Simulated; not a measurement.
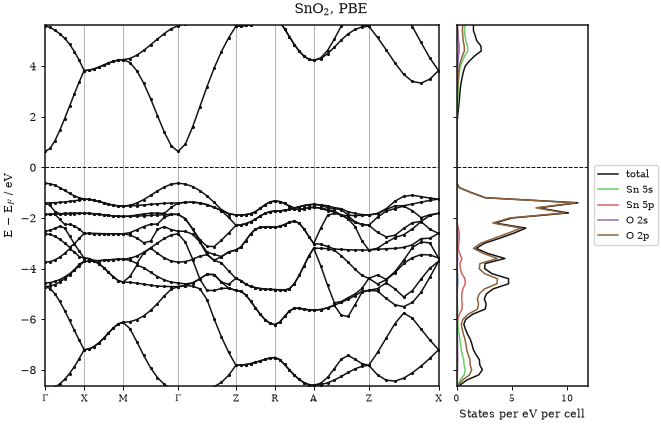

Band structure and density of states. Energies are counted from the Fermi level. The path runs straight from each named point to the next. The partial curves are projected on Löwdin-orthogonalised atomic shells.

Which Bravais lattice do the labels of the path belong to?

A primitive tetragonal lattice: the path Γ–X–M–Γ–Z–R–A–Z–X runs through the special points of its Brillouin zone.

Calculation on SnO2, space group P4_2/mnm (No. 136), 6 atoms in the cell.

Level of theory: DFT, PBE, PAW with the program's default frozen-core files, scalar-relativistic, no spin polarisation, 4×4×6 k mesh, 420 eV cutoff, Fermi-Dirac smearing of 0.01 eV.

What does the band structure say about the gap?

The bands leave a gap. The gap along this path is 1.25 eV and direct: both edges lie at Γ.

Which states form the top of the valence band?

By projected weight, the top eV of the valence band is O 2p almost alone.

How many bands meet at the valence-band top?

The top valence level at Γ is a single band, not degenerate (spin aside).

Where is the tallest peak in the window, and which states make it?

The tallest peak in the window is at −1.4 eV; by projected weight it is O 2p almost alone.

The cell is at 11 GPa in this functional.

Run time: the run behind this (6 atoms in its input) took 40 s of wall time on 2 threads (processor not recorded). The program was a development build.
